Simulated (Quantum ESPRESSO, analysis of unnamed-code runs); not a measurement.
## MgB2C2 (Pnnm):H_i (0), modes by finite differences (Quantum ESPRESSO)

Aim: the highest vibrational modes at H_i in MgB2C2 (Pnnm), charge 0, from forces under small displacements. Model: a cell of 60 host atoms with 1 H put in.

Program: Quantum ESPRESSO 7.5. Level of theory: Quantum ESPRESSO plane-wave DFT, PBEsol, GBRV 1.5 PBEsol potentials; relaxation and finite-displacement force constants of a defect supercell. Results are calculated unless marked as measured.

**1. The structure**

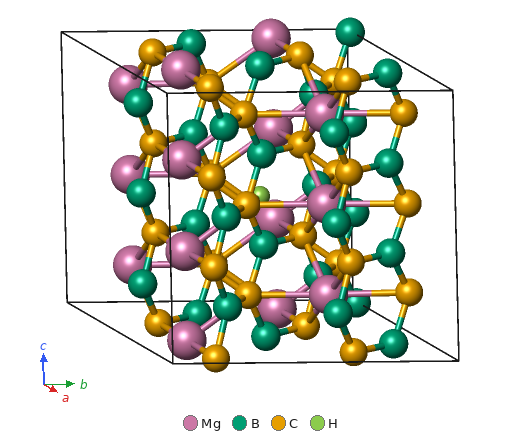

The starting structure, seen from a free direction (magnesium pink, boron teal, carbon orange, hydrogen green). Some periodic images of atoms are drawn too.

The cell holds 61 atoms: 12 Mg, 24 B, 24 C and 1 H. Its edges and angles: a = 8.525 Å, b = 8.525 Å, c = 8.298 Å, α = 90.0°, β = 90.0°, γ = 65.6°. It derives from MgB2C2. Nearest the centre at fractional (0.369, 0.816, 0.500): H61 at 0.01 Å, C34 at 1.07 Å, B29 at 1.44 Å, B49 at 1.46 Å, C39 at 1.97 Å, C59 at 1.99 Å, B27 at 2.12 Å, Mg22 at 2.26 Å.

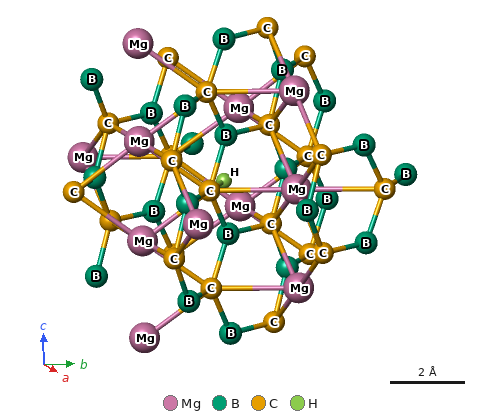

The atoms within 5 Å of the centre.

The host's cell was relaxed beforehand at this level; the supercell's shortest repeat is 8.3 Å, and it is sampled at the zone centre.

**2. Relaxation**

Harmonic modes want a structure without forces; the start is slightly displaced and has no symmetry.

The input, pw.in:

```
&CONTROL
  calculation = 'relax'
  prefix = 'pwscf'
  outdir = './tmp'
  pseudo_dir = './pseudo'
  tprnfor = .true.
  disk_io = 'low'
  nstep = 90
  forc_conv_thr = 0.00047
  etot_conv_thr = 0.0001
/
&SYSTEM
  ibrav = 0
  nat = 61
  ntyp = 4
  ecutwfc = 45
  ecutrho = 360
  nbnd = 153
  occupations = 'smearing'
  smearing = 'fd'
  degauss = 0.00073499
  nspin = 2
  starting_magnetization(1) = 0.05
  starting_magnetization(2) = 0.1667
  starting_magnetization(3) = 0.125
  starting_magnetization(4) = 0.5
  tot_magnetization = 1
  nosym = .true.
/
&ELECTRONS
  conv_thr = 6d-08
  electron_maxstep = 100
  mixing_beta = 0.3
/
&IONS
  ion_dynamics = 'bfgs'
/
ATOMIC_SPECIES
Mg    24.3050 mg_pbesol_v1.4.uspp.F.UPF
B     10.8100 b_pbesol_v1.4.uspp.F.UPF
C     12.0110 c_pbesol_v1.2.uspp.F.UPF
H      1.0080 h_pbesol_v1.4.uspp.F.UPF
CELL_PARAMETERS angstrom
   4.6182977170    7.1651870660    0.0000000000
  -4.6182977170    7.1651870660    0.0000000000
   0.0000000000    0.0000000000    8.2976533148
ATOMIC_POSITIONS crystal
Mg     0.0003147030    0.5003107075    0.1661710967
Mg     0.4980777846    0.0009703824    0.1648740275
Mg     0.0015005122    0.0013051688   -0.0008897814
Mg     0.4995050955    0.5015203670    0.0006451589
B      0.3058256525    0.4218144070    0.1666137870
B      0.8063505375    0.9204233622    0.1658394163
B      0.1889342578    0.0787781995    0.1633372885
B      0.6916631374    0.5760955669    0.1671570421
B      0.4230184378    0.8061781835   -0.0045496473
B      0.9220339527    0.3074524656    0.0002048332
B      0.0740554764    0.6953564155   -0.0017689081
B      0.5768373968    0.1957955944   -0.0014598128
C      0.0037285853    0.2190384189    0.1656116688
C      0.5027899090    0.7183569162    0.1667819675
C      0.4952345538    0.2840092690    0.1691230662
C      0.9955313311    0.7853521749    0.1668824277
C      0.2191120487    0.5059913077    0.0013779674
C      0.7161902721    0.0048812977    0.0010425048
C      0.2823483546    0.9981657143   -0.0001202460
C      0.7845294457    0.4975664638   -0.0012214217
Mg    -0.0001550649    0.4991851511    0.5002300682
Mg     0.4974656547    0.0013216032    0.4996453287
Mg     0.0026583057   -0.0002608344    0.3309407392
Mg     0.4993866524    0.5019676111    0.3297315563
B      0.3057743999    0.4236098872    0.5022723563
B      0.8074054804    0.9214974657    0.4993337106
B      0.1945600003    0.0790414877    0.4992262422
B      0.6932474863    0.5779026903    0.4997816784
B      0.4214730342    0.8057826688    0.3333125055
B      0.9234597973    0.3085693922    0.3345139476
B      0.0777008605    0.6941104125    0.3327189375
B      0.5787434312    0.1916573121    0.3343879370
C      0.0011221856    0.2205191471    0.4969481658
C      0.4992316566    0.7210465080    0.4983731648
C      0.4997603823    0.2840233423    0.4984964607
C      0.9963460489    0.7831683817    0.5008912399
C      0.2175578571    0.5029266104    0.3346032037
C      0.7178222289    0.0009293901    0.3331901941
C      0.2808936576    0.9959832524    0.3338030549
C      0.7815643002    0.4995551047    0.3336817678
Mg    -0.0004736143    0.4992363227    0.8331189176
Mg     0.4955714344    0.0020600144    0.8339892534
Mg    -0.0025705710    0.0043429083    0.6635101782
Mg     0.5003439192    0.4978860704    0.6680748800
B      0.3052324228    0.4211382346    0.8355914695
B      0.8089008256    0.9205493676    0.8328381639
B      0.1920912520    0.0762793572    0.8353192926
B      0.6924363656    0.5778685167    0.8318992597
B      0.4206053864    0.8063077058    0.6689391212
B      0.9237203664    0.3078897004    0.6666907541
B      0.0755708117    0.6941573343    0.6656539146
B      0.5766605794    0.1929658633    0.6661244862
C     -0.0002276345    0.2194541119    0.8363234394
C      0.5006622691    0.7180466059    0.8339431316
C      0.4979077230    0.2781327685    0.8329563800
C      0.9942745702    0.7811232405    0.8346618898
C      0.2180965969    0.5029685368    0.6653066831
C      0.7182339497    0.0015526287    0.6664083348
C      0.2788673946    0.9976711750    0.6690809611
C      0.7814218955    0.4982731510    0.6666055823
H      0.3681068944    0.8161027119    0.5011390255
K_POINTS gamma
```

Launch:

```console
$ OMP_NUM_THREADS=1 mpirun -n 4 pw.x -in pw.in > pw.out
```

The program printed:

```text
[shortened: banners, details of potentials and solvers, and blank lines are left out]
     gamma-point specific algorithms are used
     one sub-group per band group will be used
     scalapack distributed-memory algorithm (size of sub-group:  2*  2 procs)
     bravais-lattice index     =            0
     lattice parameter (alat)  =      16.1091  a.u.
     unit-cell volume          =    3705.8799 (a.u.)^3
     number of atoms/cell      =           61
     number of atomic types    =            4
     number of electrons       =       289.00 (up: 145.00, down: 144.00)
     number of Kohn-Sham states=          153
     kinetic-energy cutoff     =      45.0000  Ry
     charge density cutoff     =     360.0000  Ry
     scf convergence threshold =      6.0E-08
     mixing beta               =       0.3000
     number of iterations used =            8  plain     mixing
     energy convergence thresh.=      1.0E-04
     force convergence thresh. =      4.7E-04
     Exchange-correlation= SLA  PW   PSX  PSC
                           (   1   4  10   8   0   0   0)
     nstep                     =           90
     crystal axes: (cart. coord. in units of alat)
               a(1) = (   0.541762   0.840532   0.000000 )
               a(2) = (  -0.541762   0.840532   0.000000 )
               a(3) = (   0.000000   0.000000   0.973379 )
     PseudoPot. # 1 for Mg read from file:
     mg_pbesol_v1.4.uspp.F.UPF
     Pseudo is Ultrasoft, Zval = 10.0
[...]
PseudoPot. # 2 for B  read from file:
     b_pbesol_v1.4.uspp.F.UPF
     Pseudo is Ultrasoft + core correction, Zval =  3.0
     PseudoPot. # 3 for C  read from file:
     c_pbesol_v1.2.uspp.F.UPF
     Pseudo is Ultrasoft + core correction, Zval =  4.0
     PseudoPot. # 4 for H  read from file:
     h_pbesol_v1.4.uspp.F.UPF
     Pseudo is Ultrasoft, Zval =  1.0
     atomic species   valence    mass     pseudopotential
     Mg               10.00    24.30500     Mg( 1.00)
     B                 3.00    10.81000     B ( 1.00)
     C                 4.00    12.01100     C ( 1.00)
     H                 1.00     1.00800     H ( 1.00)
     Starting magnetic structure
     atomic species   magnetization
     Mg              0.050
     B               0.167
     C               0.125
     H               0.500
     No symmetry found
     site n.     atom                  positions (alat units)
         1        Mg     tau(   1) = (  -0.2708789   0.4207916   0.1617474  )
         2        Mg     tau(   2) = (   0.2693139   0.4194659   0.1604849  )
         3        Mg     tau(   3) = (   0.0001058   0.0023583  -0.0008661  )
         4        Mg     tau(   4) = (  -0.0010918   0.8413938   0.0006280  )
[...]
number of k points=     1  Fermi-Dirac smearing, width (Ry)=  0.0007
                       cart. coord. in units 2pi/alat
        k(    1) = (   0.0000000   0.0000000   0.0000000), wk =   1.0000000
     Dense  grid:   213744 G-vectors     FFT dimensions: ( 100, 100,  96)
     Smooth grid:    75542 G-vectors     FFT dimensions: (  72,  72,  72)
     Generating pointlists ...
     new r_m :   0.1098 (alat units)  1.7685 (a.u.) for type    1
     new r_m :   0.0704 (alat units)  1.1337 (a.u.) for type    2
     new r_m :   0.0521 (alat units)  0.8390 (a.u.) for type    3
     new r_m :   0.0521 (alat units)  0.8390 (a.u.) for type    4
     starting charge     285.3895, renormalised to     289.0000
     Self-consistent Calculation
     iteration #  1     ecut=    45.00 Ry     beta= 0.30
     total energy              =   -1930.54762993 Ry
     estimated scf accuracy    <      10.03009259 Ry
     total magnetization       =     1.00 Bohr mag/cell
     absolute magnetization    =     1.71 Bohr mag/cell
     iteration #  2     ecut=    45.00 Ry     beta= 0.30
     total energy              =   -1930.63876451 Ry
     estimated scf accuracy    <       1.83559787 Ry
     total magnetization       =     1.00 Bohr mag/cell
[...]
[... 246 further cycles ...]
[...]
iteration #  7     ecut=    45.00 Ry     beta= 0.30
     total energy              =   -1931.09354135 Ry
     estimated scf accuracy    <          7.9E-10 Ry
     total magnetization       =     1.00 Bohr mag/cell
     absolute magnetization    =     1.25 Bohr mag/cell
     iteration #  8     ecut=    45.00 Ry     beta= 0.30
     Magnetic moment per site  (integrated on atomic sphere of radius R)
     atom   1 (R=0.105)  charge=  8.2274  magn=  0.0013
     atom   2 (R=0.105)  charge=  8.2361  magn=  0.0007
     atom   3 (R=0.105)  charge=  8.2307  magn=  0.0020
     atom   4 (R=0.105)  charge=  8.2326  magn=  0.0019
[...]
End of self-consistent calculation
 ------ SPIN UP ------------
          k = 0.0000 0.0000 0.0000 (  9424 PWs)   bands (ev):
   -67.0078 -67.0049 -66.9562 -66.8644 -66.8627 -66.8605 -66.8578 -66.8544
   -66.8314 -66.8097 -66.8053 -66.7574 -34.0231 -33.9999 -33.9820 -33.9744
   -33.9736 -33.9687 -33.9477 -33.9464 -33.9147 -33.8768 -33.8740 -33.8721
   -33.8436 -33.8412 -33.8389 -33.8365 -33.8302 -33.8288 -33.8276 -33.8269
[...]
10.9305
 ------ SPIN DOWN ----------
          k = 0.0000 0.0000 0.0000 (  9424 PWs)   bands (ev):
   -67.0064 -67.0036 -66.9551 -66.8641 -66.8620 -66.8602 -66.8570 -66.8539
   -66.8308 -66.8094 -66.8050 -66.7568 -34.0208 -33.9979 -33.9810 -33.9732
   -33.9723 -33.9676 -33.9459 -33.9458 -33.9127 -33.8755 -33.8737 -33.8716
   -33.8433 -33.8409 -33.8387 -33.8358 -33.8295 -33.8281 -33.8273 -33.8262
[...]
10.9928
     the spin up/dw Fermi energies are     9.2482    8.6491 ev
!    total energy              =   -1931.09354135 Ry
     estimated scf accuracy    <          1.6E-10 Ry
     smearing contrib. (-TS)   =      -0.00000037 Ry
     internal energy E=F+TS    =   -1931.09354098 Ry
     The total energy is F=E-TS. E is the sum of the following terms:
     one-electron contribution =   -1175.57939971 Ry
     hartree contribution      =     674.66509488 Ry
     xc contribution           =    -359.32843652 Ry
     ewald contribution        =   -1070.85079963 Ry
     total magnetization       =     1.00 Bohr mag/cell
     absolute magnetization    =     1.25 Bohr mag/cell
     convergence has been achieved in   8 iterations
     Forces acting on atoms (cartesian axes, Ry/au):
     atom    1 type  1   force =    -0.00016600    0.00000702    0.00006171
     atom    2 type  1   force =    -0.00017940    0.00018519   -0.00003787
     atom    3 type  1   force =    -0.00001025   -0.00002061    0.00002759
     atom    4 type  1   force =     0.00039637   -0.00002682   -0.00005452
[...]
Total force =     0.002441     Total SCF correction =     0.000038
     Energy error            =      1.3E-05 Ry
     Gradient error          =      5.2E-04 Ry/Bohr
     number of scf cycles    =  30
     number of bfgs steps    =  29
     energy             old  =   -1931.0935286514 Ry
     energy             new  =   -1931.0935413548 Ry
     CASE: energy            _new < energy            _old
     new trust radius        =       0.0023455278 bohr
     new conv_thr            =       0.0000000006 Ry
ATOMIC_POSITIONS (crystal)
Mg               0.0005124321        0.5018453713        0.1652017285
Mg               0.5001385840        0.0052823665        0.1642471626
Mg              -0.0012155144        0.0034702337       -0.0001586326
Mg               0.4960320271        0.5051830599       -0.0001799832
[...]
Generating pointlists ...
     Self-consistent Calculation
     iteration #  1     ecut=    45.00 Ry     beta= 0.30
     total energy              =   -1931.09354899 Ry
     estimated scf accuracy    <       0.00001260 Ry
     total magnetization       =     1.00 Bohr mag/cell
     absolute magnetization    =     1.25 Bohr mag/cell
     iteration #  2     ecut=    45.00 Ry     beta= 0.30
     total energy              =   -1931.09354939 Ry
     estimated scf accuracy    <       0.00000265 Ry
     total magnetization       =     1.00 Bohr mag/cell
[...]
iteration #  6     ecut=    45.00 Ry     beta= 0.30
     total energy              =   -1931.09354964 Ry
     estimated scf accuracy    <          3.4E-09 Ry
     total magnetization       =     1.00 Bohr mag/cell
     absolute magnetization    =     1.25 Bohr mag/cell
     iteration #  7     ecut=    45.00 Ry     beta= 0.30
     Magnetic moment per site  (integrated on atomic sphere of radius R)
     atom   1 (R=0.105)  charge=  8.2274  magn=  0.0013
     atom   2 (R=0.105)  charge=  8.2362  magn=  0.0007
     atom   3 (R=0.105)  charge=  8.2307  magn=  0.0020
     atom   4 (R=0.105)  charge=  8.2326  magn=  0.0019
[...]
End of self-consistent calculation
 ------ SPIN UP ------------
          k = 0.0000 0.0000 0.0000 (  9424 PWs)   bands (ev):
   -67.0080 -67.0051 -66.9557 -66.8645 -66.8631 -66.8606 -66.8582 -66.8544
   -66.8310 -66.8091 -66.8047 -66.7581 -34.0234 -34.0001 -33.9822 -33.9746
   -33.9738 -33.9690 -33.9472 -33.9458 -33.9141 -33.8772 -33.8742 -33.8723
   -33.8438 -33.8415 -33.8391 -33.8368 -33.8307 -33.8289 -33.8278 -33.8271
[...]
10.9299
 ------ SPIN DOWN ----------
          k = 0.0000 0.0000 0.0000 (  9424 PWs)   bands (ev):
   -67.0067 -67.0038 -66.9545 -66.8643 -66.8623 -66.8604 -66.8574 -66.8539
   -66.8305 -66.8089 -66.8045 -66.7574 -34.0211 -33.9981 -33.9812 -33.9734
   -33.9726 -33.9678 -33.9454 -33.9452 -33.9122 -33.8759 -33.8738 -33.8718
   -33.8435 -33.8411 -33.8388 -33.8361 -33.8299 -33.8282 -33.8275 -33.8264
[...]
10.9928
     the spin up/dw Fermi energies are     9.2482    8.6490 ev
!    total energy              =   -1931.09354964 Ry
     estimated scf accuracy    <          5.6E-10 Ry
     smearing contrib. (-TS)   =      -0.00000037 Ry
     internal energy E=F+TS    =   -1931.09354927 Ry
     The total energy is F=E-TS. E is the sum of the following terms:
     one-electron contribution =   -1175.56939521 Ry
     hartree contribution      =     674.65974139 Ry
     xc contribution           =    -359.32791290 Ry
     ewald contribution        =   -1070.85598256 Ry
     total magnetization       =     1.00 Bohr mag/cell
     absolute magnetization    =     1.25 Bohr mag/cell
     convergence has been achieved in   7 iterations
     Forces acting on atoms (cartesian axes, Ry/au):
     atom    1 type  1   force =    -0.00006526    0.00005153   -0.00000755
     atom    2 type  1   force =    -0.00012834    0.00022081    0.00010366
     atom    3 type  1   force =     0.00003745   -0.00006495   -0.00002601
     atom    4 type  1   force =     0.00042179   -0.00011429   -0.00002378
[...]
Total force =     0.001846     Total SCF correction =     0.000075
     Energy error            =      8.3E-06 Ry
     Gradient error          =      4.2E-04 Ry/Bohr
     bfgs converged in  31 scf cycles and  30 bfgs steps
     (criteria: energy <  1.0E-04 Ry, force <  4.7E-04 Ry/Bohr)
     End of BFGS Geometry Optimization
     Final energy             =   -1931.0935496438 Ry
Begin final coordinates
ATOMIC_POSITIONS (crystal)
Mg               0.0005124321        0.5018453713        0.1652017285
Mg               0.5001385840        0.0052823665        0.1642471626
Mg              -0.0012155144        0.0034702337       -0.0001586326
Mg               0.4960320271        0.5051830599       -0.0001799832
[...]
End final coordinates
   JOB DONE.
```

Run time: 16 min. Hardware: 4 MPI ranks of Arm Neoverse V1, shared host; peak memory 1.4 GiB; 65 min of CPU time.

[end of part 1 of 2]

[Logs are printed without paths, hosts, clocks, repeated set-up lines and the standing remarks that a program may print on its own settings, such as how far it seeks lower states.]

[Hosts, paths, dates, database ids (printed as entryN), source tags and the programs' standing remarks are cut or masked in the printed files.]
